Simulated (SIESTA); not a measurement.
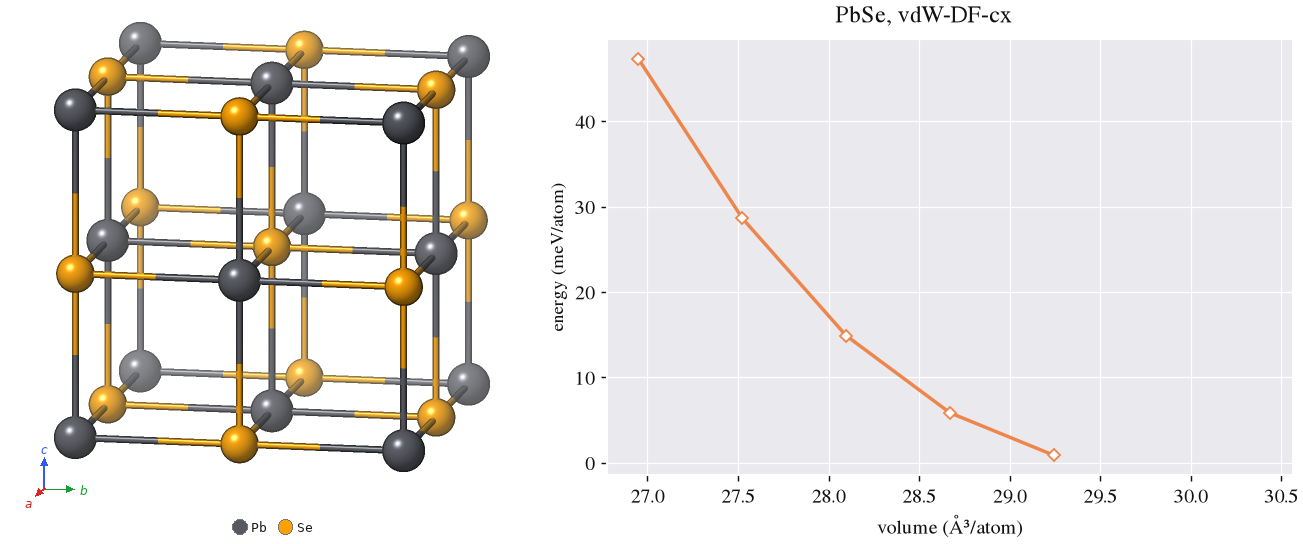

The picture above shows the energy against volume for PbSe, space group Fm-3m (No. 225). The conventional cell is drawn beside the plot.

Cell as given: a = 4.328 Å, b = 4.328 Å, c = 4.328 Å, α = 60.00°, β = 60.00°, γ = 60.00°; 2 atoms.

Computed with SIESTA 5.4.2: DFT in numerical atomic orbitals with pseudopotentials, no spin polarisation; energies at scaled volumes of the given cell, shape and fractions fixed, counted from the fit's minimum, third-order Birch-Murnaghan fit. Level: vdW-DF-cx.

```csv
setting,value
k mesh,8×8×8
occupations,Fermi–Dirac
smearing width,0.05 eV
potentials,"PseudoDojo 0.4 standard, converted to PSML"
program settings,"basis DZP, mesh cutoff 500 Ry"
```

The points at volume 29.82 Å³/atom and 30.39 Å³/atom are left out of the plot. What values does the calculation give there?

```json
{"volume (Å³/atom)": "29.82", "energy (meV/atom)": "0.33"}
{"volume (Å³/atom)": "30.39", "energy (meV/atom)": "2.70"}
```

Keep in mind: spin-orbit coupling left out, heavy elements.

The vdW-DF-cx equation of state behind this (2 atoms in its input) took 3.7 min of wall time on one thread of Arm Neoverse V2. The host was shared with other jobs, which can slow a run.
